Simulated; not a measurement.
# Polarisability and absorbance of two-dimensional MgVCl2O

Aim: how much light one layer of MgVCl2O absorbs, and at which energies.

Program: an electronic-structure code. Level of theory: DFT, PBE+U, plane-wave PAW, default files, scalar-relativistic, independent-particle optical response without local fields. Results are calculated unless marked as measured.

## 1. The starting structure

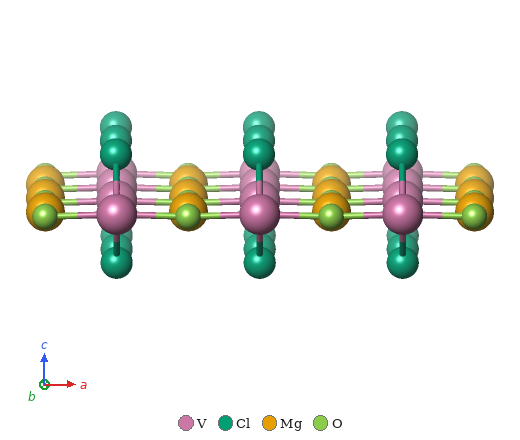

The cell as given, nearly edge on (vanadium pink, chlorine teal, magnesium orange, oxygen green). 3×3×1 cells are drawn. Some periodic images of atoms are drawn too.

The cell holds 5 atoms: 1 V, 2 Cl, 1 Mg and 1 O. Its edges and angles: a = 4.318 Å, b = 3.923 Å, c = 30.377 Å, α = 90.0°, β = 90.0°, γ = 90.0°. It derives from MgVCl2O. One layer cut from layered MgVCl2O. Vacuum lies along c. The height across the vacuum is the one that the program set for its solve, not the one typed.

## 2. Relaxation

The structure was built or cut out here, so it is relaxed before any spectrum is computed.

This step: DFT, PBE+U, plane-wave PAW, default files, scalar-relativistic, relaxation.

Input file input.yaml:

```yaml
crystal:
  lattice:
    - [4.31811488, 0.0, 0.0]
    - [0.0, 3.92315201, 0.0]
    - [0.0, 0.0, 19.28850829]
  atoms:
    - { symbol: V, position: [0.50041859, 0.0, 0.50157757], spin: 2.0 }
    - { symbol: Cl, position: [0.49498188, 0.5, 0.58524527] }
    - { symbol: Cl, position: [0.49992749, 0.5, 0.41475473] }
    - { symbol: Mg, position: [0.00203253, 0.5, 0.49475118] }
    - { symbol: O, position: [0.0, 0.0, 0.49811387] }
  periodic: [true, true, false]
magnetization:
  spin_polarized: true
kpoints:
  mp_grid: { grid: [6, 7, 1] }
scf:
  occupations: { method: fermi_dirac, width: 0.05 }
hamiltonian:
  xc: pbe
  pseudopotentials: { kind: paw }
  hubbard: [{ species: V, l: d, u_eff: 3.25 }]
output:
  forces: true
  stress: true
relax:
  f_tol: 0.02
  max_steps: 50
  cell: {}
```

The run is started by

```sh
$ dft run input.yaml --threads 4 --pin off --max-ram 8192MiB --backend cpu --events-out ev --progress --plain --runs-dir out
```

Numbers of over 12 decimals in the logs are rounded to 6 here.

What it wrote:

```text
Warning: crystal.periodic: the lattice vector that does not repeat stood 0.000° off the slab's normal, 19.289 Å along it as the deck builds it. The run solves the slab on a vector along the normal, 30.377 Å long, with every atom where it was (on the deck's vector they left 16.00 Å outside them, and the widest stretch free of ions among them is 1.61 Å). A fractional position that the run reports is one of the run's ce [...]
crystal.periodic: the lattice vector that does not repeat stood 0.000° off the slab's normal, 19.289 Å along it as the deck builds it. The run solves the slab on a vector along the normal, 30.377 Å long, with every atom where it was (on the deck's vector they left 16.00 Å outside them, and the widest stretch free of ions among them is 1.61 Å). A fractional position that the run reports is one of the run's cell, which [...]
V: projections on atomic orbitals take those of the free atom [Ne] 3s2 3p6 3d3 4s2, of charge +0.00 (hamiltonian.pseudopotentials.projection_atoms); the dataset's partial waves leave at most 5.8e-7 of an orbital's norm unspanned inside its sphere
Cl: projections on atomic orbitals take those of the free atom [Ne] 3s2 3p5, of charge +0.00 (hamiltonian.pseudopotentials.projection_atoms); the dataset's partial waves leave at most 2.1e-7 of an orbital's norm unspanned inside its sphere
Mg: projections on atomic orbitals take those of the free atom [He] 2s2 2p6 3s2, of charge +0.00 (hamiltonian.pseudopotentials.projection_atoms); the dataset's partial waves leave at most 2.0e-8 of an orbital's norm unspanned inside its sphere
O: projections on atomic orbitals take those of the free atom [He] 2s2 2p4, of charge +0.00 (hamiltonian.pseudopotentials.projection_atoms); the dataset's partial waves leave at most 1.9e-8 of an orbital's norm unspanned inside its sphere
Engine: dft, x86_64-unknown-linux-gnu
Pseudopotentials: kind: paw
Pseudopotential: V, paw, valence charge 13, recommended cutoff 420 eV (normal), V.paw
Pseudopotential: Cl, paw, valence charge 7, recommended cutoff 420 eV (normal), Cl.paw
Pseudopotential: Mg, paw, valence charge 10, recommended cutoff 420 eV (normal), Mg.paw
Pseudopotential: O, paw, valence charge 6, recommended cutoff 420 eV (normal), O.paw
Functional definition: PBE
  parameter kappa = 0.804
  parameter beta = 0.066725
  exchange = pbe_x(kappa = kappa, mu = beta*pi^2/3)
  correlation = pbe_c(beta = beta)
Crystal: 5 atoms, lattice volume = 514.606 Å³
Basis set: ecut = 420 eV, 10075 PW (Γ), exchange–correlation on 60×54×432 points (8 copies of the dense FFT grid, shifted against one another)
Bands: 28, of which v1, the nominal top of the filled ones, is band 22 counted from 1 (21 counted from 0)
Symmetry: 2 space group operations
Space group: Pm (ITA 6), of the structure as read, at distance tolerance 8.0e-5 Å
Magnetic group: BNS 6.18 (UNI 25), of the structure as read, at distance tolerance 8.0e-5 Å
k-points: 16 of 42 (time reversal used)
Non-local potential: V, projectors of the file, l = 0: 3, l = 1: 2, l = 2: 3, l = 3: 1
Non-local potential: Cl, projectors of the file, l = 0: 2, l = 1: 2, l = 2: 2
Non-local potential: Mg, projectors of the file, l = 0: 3, l = 1: 2, l = 2: 1
Non-local potential: O, projectors of the file, l = 0: 2, l = 1: 2, l = 2: 1
PAW form: soft (Blöchl's): semilocal exchange-correlation on the pseudo side does not see the compensation charge
PAW one-centre angular grid: V, 590 points (default); XC on 64 Gauss nodes
PAW one-centre angular grid: Cl, 110 points (default); XC on 64 Gauss nodes
PAW one-centre angular grid: Mg, 110 points (default); XC on 64 Gauss nodes
PAW one-centre angular grid: O, 110 points (default); XC on 64 Gauss nodes
Initial density: superposition of atomic densities (neutral atoms: chi_scale 0, normalization atom)
Starting moments: Σ|m| = 2 μB on 1 of 5 sites
Initial wavefunctions: pseudopotential atomic-orbital guess
Functional: x = pbe(κ = 0.804, μ = 0.219515), c = pbe(β = 0.066725)
SCF iter   1: F=—  HF=-7567.566518 eV  |F-HF|=—  |Δ(HF+E_count)|=         —  Δρ=2.64e-2 (↑2.64e-2 ↓2.18e-2)  dr2=9.68e0  dr2_m=9.21e-1  M=3.000 μB ∫|m|=3.183 μB  β_m=1.00  ethr=3.10e-3  ⟨swp⟩=17.3  Hψ=6732  notcnv=0
preconditioner: auto → none  [metal: Δε(μ)=0.111 eV  Ē_g=9.988 eV  σ=0.050 eV  W_gap=0.49  n_scr=56 (ndim 8)  ℏωp=8.2 eV  f_vac=0.786  D(μ)=0.70/eV (n_scr^D=4)  sad-step TF]
SCF iter   2: F=—  HF=-7566.586499 eV  |F-HF|=—  |Δ(HF+E_count)|=   9.80e-1  Δρ=9.67e-3 (↑9.67e-3 ↓8.20e-3)  dr2=2.54e0  dr2_m=1.23e-2  M=3.000 μB ∫|m|=3.237 μB  β_m=1.00  ethr=3.10e-3  ⟨swp⟩=3.4  Hψ=2124  notcnv=0  defer=35
preconditioner: auto → Resta (q_TF=auto, 1.804 Å⁻¹)  ε∞=1.7  [insulator: Δε(μ)=1.057 eV  Ē_g=9.936 eV  σ=0.050 eV  W_gap=1.00  n_scr=56 (ndim 8)  ℏωp=8.2 eV  f_vac=0.783  D(μ)=0.00/eV (n_scr^D=0)  ε∞_Penn≈1.7  vacuum switching on, ρ_ref=7.2e-3 e/Å³]
spin=Collinear: Resta preconditioning applied to the charge; magnetization (m = ρ↑ − ρ↓) channel mixes plain (no charge-response kernel on spin).
SCF iter   3: F=—  HF=-7566.471215 eV  |F-HF|=—  |Δ(HF+E_count)|=   1.15e-1  Δρ=5.75e-3 (↑5.75e-3 ↓5.41e-3)  dr2=4.26e-1  dr2_m=3.12e-3  M=3.000 μB ∫|m|=3.201 μB  β_m=0.30  ethr=3.10e-3  ⟨swp⟩=3.4  Hψ=1981  notcnv=0  defer=28
SCF iter   4: F=—  HF=-7566.620411 eV  |F-HF|=—  |Δ(HF+E_count)|=   1.49e-1  Δρ=2.18e-3 (↑2.18e-3 ↓1.51e-3)  dr2=6.63e-2  dr2_m=2.55e-3  M=3.000 μB ∫|m|=3.176 μB  β_m=0.30  ethr=9.90e-4  ⟨swp⟩=3.9  Hψ=1862  notcnv=0  defer=28
SCF iter   5: F=—  HF=-7566.749432 eV  |F-HF|=—  |Δ(HF+E_count)|=   1.29e-1  Δρ=1.05e-3 (↑7.13e-4 ↓1.05e-3)  dr2=1.09e-2  dr2_m=1.18e-3  M=3.000 μB ∫|m|=3.166 μB  β_m=1.00  ethr=1.54e-4  ⟨swp⟩=3.8  Hψ=2077  notcnv=0  defer=27
SCF iter   6: F=—  HF=-7566.818777 eV  |F-HF|=—  |Δ(HF+E_count)|=   6.93e-2  Δρ=5.20e-4 (↑5.20e-4 ↓3.46e-4)  dr2=2.56e-3  dr2_m=8.25e-5  M=3.000 μB ∫|m|=3.153 μB  β_m=0.30  ethr=2.53e-5  ⟨swp⟩=2.7  Hψ=1963  notcnv=0  defer=28
SCF iter   7: F=—  HF=-7566.854909 eV  |F-HF|=—  |Δ(HF+E_count)|=   3.61e-2  Δρ=2.31e-4 (↑2.31e-4 ↓2.10e-4)  dr2=5.00e-4  dr2_m=8.84e-5  M=3.000 μB ∫|m|=3.147 μB  β_m=1.00  ethr=5.95e-6  ⟨swp⟩=2.8  Hψ=1616  notcnv=0  defer=28
SCF iter   8: F=—  HF=-7566.873139 eV  |F-HF|=—  |Δ(HF+E_count)|=   1.82e-2  Δρ=1.33e-4 (↑1.33e-4 ↓4.25e-5)  dr2=1.01e-4  dr2_m=1.73e-5  M=3.000 μB ∫|m|=3.140 μB  β_m=0.30  ethr=1.16e-6  ⟨swp⟩=2.7  Hψ=1801  notcnv=0  defer=28
[...]
- { symbol: Cl, position: [0.499611, 0.5, 0.262773] }
    - { symbol: Mg, position: [-0.000614499, 0.5, 0.316520] }
    - { symbol: O, position: [-0.000453785, 0, 0.316745] }
--- Search for a lower minimum behind the relaxation: the rows below count on from the relaxation's ---
SCF iter   1: F=—  HF=-7567.452984 eV  |F-HF|=—  |Δ(HF+E_count)|=         —  Δρ=2.53e-2 (↑2.53e-2 ↓2.09e-2)  dr2=9.69e0  dr2_m=6.88e-1  M=3.000 μB ∫|m|=3.168 μB  β_m=1.00  ethr=3.10e-3  ⟨swp⟩=17.1  Hψ=6698  notcnv=0
preconditioner: auto → none  [metal: Δε(μ)=0.103 eV  Ē_g=9.998 eV  σ=0.050 eV  W_gap=0.46  n_scr=56 (ndim 8)  ℏωp=8.2 eV  f_vac=0.786  D(μ)=0.73/eV (n_scr^D=4)  sad-step TF]
SCF iter   2: F=—  HF=-7566.521180 eV  |F-HF|=—  |Δ(HF+E_count)|=   9.32e-1  Δρ=9.63e-3 (↑9.63e-3 ↓8.33e-3)  dr2=2.55e0  dr2_m=1.22e-2  M=3.000 μB ∫|m|=3.236 μB  β_m=1.00  ethr=3.10e-3  ⟨swp⟩=3.5  Hψ=2127  notcnv=0  defer=35
preconditioner: auto → Resta (q_TF=auto, 1.805 Å⁻¹)  ε∞=1.7  [insulator: Δε(μ)=1.044 eV  Ē_g=9.976 eV  σ=0.050 eV  W_gap=1.00  n_scr=56 (ndim 8)  ℏωp=8.2 eV  f_vac=0.783  D(μ)=0.00/eV (n_scr^D=0)  ε∞_Penn≈1.7  vacuum switching on, ρ_ref=7.2e-3 e/Å³]
spin=Collinear: Resta preconditioning applied to the charge; magnetization (m = ρ↑ − ρ↓) channel mixes plain (no charge-response kernel on spin).
SCF iter   3: F=—  HF=-7566.445489 eV  |F-HF|=—  |Δ(HF+E_count)|=   7.57e-2  Δρ=5.77e-3 (↑5.77e-3 ↓5.44e-3)  dr2=4.27e-1  dr2_m=3.50e-3  M=3.000 μB ∫|m|=3.203 μB  β_m=0.30  ethr=3.10e-3  ⟨swp⟩=3.6  Hψ=2016  notcnv=0  defer=27
SCF iter   4: F=—  HF=-7566.611086 eV  |F-HF|=—  |Δ(HF+E_count)|=   1.66e-1  Δρ=2.20e-3 (↑2.20e-3 ↓1.46e-3)  dr2=6.59e-2  dr2_m=3.12e-3  M=3.000 μB ∫|m|=3.177 μB  β_m=0.30  ethr=9.92e-4  ⟨swp⟩=3.6  Hψ=1803  notcnv=0  defer=27
SCF iter   5: F=—  HF=-7566.748614 eV  |F-HF|=—  |Δ(HF+E_count)|=   1.38e-1  Δρ=1.18e-3 (↑7.62e-4 ↓1.18e-3)  dr2=1.42e-2  dr2_m=1.35e-3  M=3.000 μB ∫|m|=3.167 μB  β_m=1.00  ethr=1.53e-4  ⟨swp⟩=3.9  Hψ=2088  notcnv=0  defer=27
SCF iter   6: F=—  HF=-7566.821359 eV  |F-HF|=—  |Δ(HF+E_count)|=   7.27e-2  Δρ=5.15e-4 (↑5.15e-4 ↓3.46e-4)  dr2=2.38e-3  dr2_m=9.14e-5  M=3.000 μB ∫|m|=3.154 μB  β_m=0.30  ethr=3.29e-5  ⟨swp⟩=2.5  Hψ=1796  notcnv=0  defer=27
SCF iter   7: F=—  HF=-7566.858851 eV  |F-HF|=—  |Δ(HF+E_count)|=   3.75e-2  Δρ=2.29e-4 (↑2.29e-4 ↓2.27e-4)  dr2=5.43e-4  dr2_m=9.22e-5  M=3.000 μB ∫|m|=3.148 μB  β_m=0.30  ethr=5.54e-6  ⟨swp⟩=3.0  Hψ=1678  notcnv=0  defer=27
Mixer restart at iter 7: flushing history
spin-set hold released at iteration 7 (site moments contracting): the magnetisation degrees of freedom join the quasi-Newton model from the next iteration; the mixer history was flushed
SCF iter   8: F=—  HF=-7566.877724 eV  |F-HF|=—  |Δ(HF+E_count)|=   1.89e-2  Δρ=2.44e-4 (↑2.44e-4 ↓1.22e-4)  dr2=1.84e-4  dr2_m=9.68e-5  M=3.000 μB ∫|m|=3.143 μB  β_m=0.65  ethr=1.26e-6  ⟨swp⟩=2.5  Hψ=1650  notcnv=0  defer=27
SCF iter   9: F=—  HF=-7566.898343 eV  |F-HF|=—  |Δ(HF+E_count)|=   2.06e-2  Δρ=4.53e-4 (↑4.02e-4 ↓4.53e-4)  dr2=3.09e-3  dr2_m=3.99e-5  M=3.000 μB ∫|m|=3.128 μB  β_m=0.50  ethr=4.29e-7  ⟨swp⟩=4.0  Hψ=2183  notcnv=0  defer=27
SCF iter  10: F=—  HF=-7566.897635 eV  |F-HF|=—  |Δ(HF+E_count)|=   7.09e-4  Δρ=9.49e-5 (↑9.49e-5 ↓5.45e-5)  dr2=9.91e-6  dr2_m=2.37e-5  M=3.000 μB ∫|m|=3.127 μB  β_m=0.75  ethr=4.29e-7  ⟨swp⟩=3.3  Hψ=2007  notcnv=0  defer=27
SCF iter  11: F=—  HF=-7566.897679 eV  |F-HF|=—  |Δ(HF+E_count)|=   4.41e-5  Δρ=3.54e-5 (↑3.54e-5 ↓2.39e-5)  dr2=3.36e-6  dr2_m=3.67e-6  M=3.000 μB ∫|m|=3.124 μB  β_m=0.87  ethr=2.30e-8  ⟨swp⟩=3.0  Hψ=1942  notcnv=0  defer=27
SCF iter  12: F=—  HF=-7566.897687 eV  |F-HF|=—  |Δ(HF+E_count)|=   7.93e-6  Δρ=1.77e-5 (↑1.77e-5 ↓1.13e-5)  dr2=6.50e-6  dr2_m=1.56e-7  M=3.000 μB ∫|m|=3.123 μB  β_m=0.70  ethr=7.81e-9  ⟨swp⟩=2.9  Hψ=1799  notcnv=0  defer=27
SCF iter  13: F=—  HF=-7566.897685 eV  |F-HF|=—  |Δ(HF+E_count)|=   1.36e-6  Δρ=6.07e-6 (↑6.07e-6 ↓3.18e-6)  dr2=1.47e-7  dr2_m=6.23e-8  M=3.000 μB ∫|m|=3.123 μB  β_m=0.81  ethr=7.81e-9  ⟨swp⟩=2.9  Hψ=1653  notcnv=0  defer=27
iter 14 met the thresholds in force, and the SCF goes on: an eigenvalue changes by 1.11 meV, over its tolerance of 0.50 meV (output.eigenvalues, Limitations)
SCF iter  14: F=-7566.897686 eV  HF=-7566.897686 eV  |F-HF|=2.25e-8  |Δ(HF+E_count)|=   1.74e-7  Δρ=3.39e-6 (↑3.39e-6 ↓1.16e-6)  dr2=6.11e-8  dr2_m=1.25e-8  M=3.000 μB ∫|m|=3.123 μB  β_m=0.79  ethr=2.33e-10  ⟨swp⟩=3.6  Hψ=2264  notcnv=0
SCF iter  15: F=-7566.897686 eV  HF=-7566.897686 eV  |F-HF|=2.39e-9  |Δ(HF+E_count)|=   2.97e-8  Δρ=8.84e-7 (↑8.84e-7 ↓6.34e-7)  dr2=1.78e-9  dr2_m=2.14e-9  M=3.000 μB ∫|m|=3.123 μB  ethr=1.42e-10  ⟨swp⟩=1.9  Hψ=2798  notcnv=0
SCF 1 converged in 15 iterations: F = -7566.897686 eV  dr2 = 1.78e-9
a single-point calculation of the run's input, under the relaxation's own `scf.mixing.negative_modes` where the relaxation goes by `scf.lower_state_search: light` itself or types `scf.max_iter`, was made at the relaxed geometry, from the atoms, in 15 SCF iterations in all. It converged +0.0 meV from the relaxation's final energy, with moments (2.24, 0.00, 0.00, 0.00, 0.03 Bohr magnetons, atom by atom), which does not count as lower, and the relaxation's result stands. No further magnetic order was relaxed to its end, and one can end lower (see `relax.adjacent_minimum`).
SCF converged after 7 iterations
Magnetization: 3.0000 μB (23.0000 up, 20.0000 down)
Absolute magnetization: 3.1227 μB (∫|ρ↑−ρ↓|, with the PAW one-centre terms)
Spin contamination: 0.0095 ħ² per cell (⟨S²⟩ above its minimum at these occupations)
Per-site moments (μB) at R_I (Å): [(2.242916, 0.888200), (-0.00300487, 1.054230), (-0.00321394, 1.055980), (0.00216124, 0.808851), (0.032231, 0.808851)]
Free energy (F): -7566.897686 eV
Harris-Foulkes:  -7566.897686 eV  (|F-HF|=2.73e-11)
Internal energy: -7566.897686 eV  (E = F + TS)
E sigma→0 (E₀):  -7566.897686 eV
Fermi energy:    -3.858888 eV
--- Per-component energies (eV) ---
  E_band       = -1149.031848
  E_kinetic    = 908.674569
  E_local      = -67178.938333  (includes V_loc(G=0)·N_el)
  E_nonlocal   = 161.225639
  E_hartree    = 32882.076501
  E_xc         = -446.484291
  E_vxc        = -539.476118  (∫ρ·V_xc dr)
  E_hubbard    = 0.991674  (on-site DFT+U / exact-exchange correction)
  E_vhub       = -3.905885  (the Hubbard potential's part of the band-sum identity)
  E_paw        = -2886.022708  (= ΣΔE_a)
  E_vpaw       = -260.768026  (= ΣTr[D̂ρ^β])
  E_aug_tail   = 0.002914  (compensation charges beyond the density's cutoff)
  E_ewald      = 28991.576350
  E_smearing   = -0.000000  (= −TS)
  E_closure    = -0.000000  (closes the sum)
  Σ components = -7566.897686   (vs F -7566.897686, Δ=0.00e0)
--- Forces (eV/Å), atoms counted from 1 ---
  atom   1  V      0.00058460     0.00000000     0.00137902
  atom   2  Cl     0.00099706     0.00000000    -0.01061574
  atom   3  Cl    -0.00051570     0.00000000     0.00365074
  atom   4  Mg     0.00200080     0.00000000     0.01081549
  atom   5  O     -0.00306083     0.00000000    -0.00522976
  max |Σ_I F_I| component: 5.93e-6 eV/Å
--- 2D stress c σ (N/m, compression-positive) ---
        0.012924      -0.000000      -0.000000
       -0.000000       0.032050      -0.000000
       -0.000000      -0.000000       0.000000
  P = ½ c Tr σ = 0.0225 N/m
--- Relaxed structure (4 steps of the walk, 4 accepted, 1 SCFs on fresh bases) ---
  F+E_penalty+E_count = -7566.89768556 eV   max|allowed force component| = 1.082e-2 eV/Å   (the final SCF, on the basis selected at the relaxed cell)
  cell:  # Å, volume = 513.0941 Å³
    - [4.307052, 1.4085492056954125e-18, 0]
    - [1.2797141347725933e-18, 3.921676, 0]
    - [0, 0, 30.377016]
  atoms:
    - { symbol: V, position: [0.499471, 1.1579643653018724e-19, 0.316950] }
    - { symbol: Cl, position: [0.499347, 0.5, 0.370910] }
    - { symbol: Cl, position: [0.499611, 0.5, 0.262773] }
    - { symbol: Mg, position: [-0.000614499, 0.5, 0.316520] }
    - { symbol: O, position: [-0.000453785, 0, 0.316745] }
```

Run time: 57 s. Hardware: 4 threads of Intel Xeon Platinum 8488C (Sapphire Rapids), shared host; peak memory 1.3 GiB; 3.3 min of CPU time.

With the open boundary the program solves in a cell lengthened to 30.4 Å along the normal; volumes below are of that cell.

Relaxation path:

| step | energy less that of the first step (eV) | largest force component (eV/Å) | volume (Å³) |
| --- | --- | --- | --- |
| 1 | 0.0000 | 0.1068 | 514.61 |
| 2 | -0.0017 | 0.0623 | 513.94 |
| 3 | -0.0033 | 0.0896 | 513.05 |
| 4 | -0.0053 | 0.0109 | 513.09 |
| 5* | -0.0051 | 0.0108 | 513.09 |
| 5* | -0.0051 | 0.0108 | 513.09 |

Relaxation steps marked * repeat the geometry before them on a plane-wave basis chosen anew for their cell, so energy and pressure can jump there.

Forces are held to the 2 operations that the run works with; a distortion that breaks them can't arise in this run.

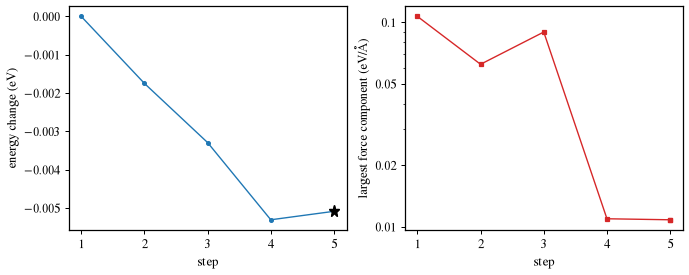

Energy and largest force along the relaxation. Stars mark steps on a basis chosen anew.

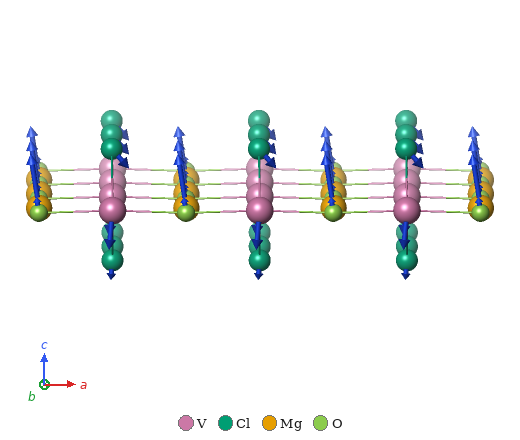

Displacements in the relaxation, exaggerated, measured against the changing cell; the longest in the cell stands for 0.07 Å. 3×3×1 cells are drawn. Some periodic images of atoms are drawn too.

| cell as run | before | after | change |
| --- | --- | --- | --- |
| a (Å) | 4.318 | 4.307 | -0.3 % |
| b (Å) | 3.923 | 3.922 | -0.0 % |

The atoms that moved most (Å, along periodic axes as changes of fractional coordinates times the final cell, across vacuum about the mean position):

| atom | dx | dy | dz | length |
| --- | --- | --- | --- | --- |
| Mg4 | -0.011 | 0.000 | 0.072 | 0.073 |
| V1 | -0.004 | 0.000 | -0.047 | 0.047 |
| Cl2 | 0.019 | 0.000 | -0.021 | 0.028 |
| Cl3 | -0.001 | 0.000 | -0.018 | 0.018 |
| O5 | -0.002 | 0.000 | 0.014 | 0.014 |

The relaxed structure:

```xyz
5
Lattice="4.3071 0.0000 0.0000 0.0000 3.9217 0.0000 0.0000 0.0000 30.3770" Properties=species:S:1:pos:R:3
V     2.1512    0.0000    9.6280
Cl    2.1507    1.9608   11.2671
Cl    2.1518    1.9608    7.9823
Mg   -0.0026    1.9608    9.6149
O    -0.0020    0.0000    9.6218
```

The relaxation ends with a largest force component of 0.011 eV/Å.

(Part 1 of 2 ends here.)

[Logs are printed without paths, hosts, clocks, repeated set-up lines and the standing remarks that a program may print on its own settings, such as how far it seeks lower states.]

[Hosts, paths, dates, database ids (printed as entryN), source tags and the programs' standing remarks are cut or masked in the printed files.]
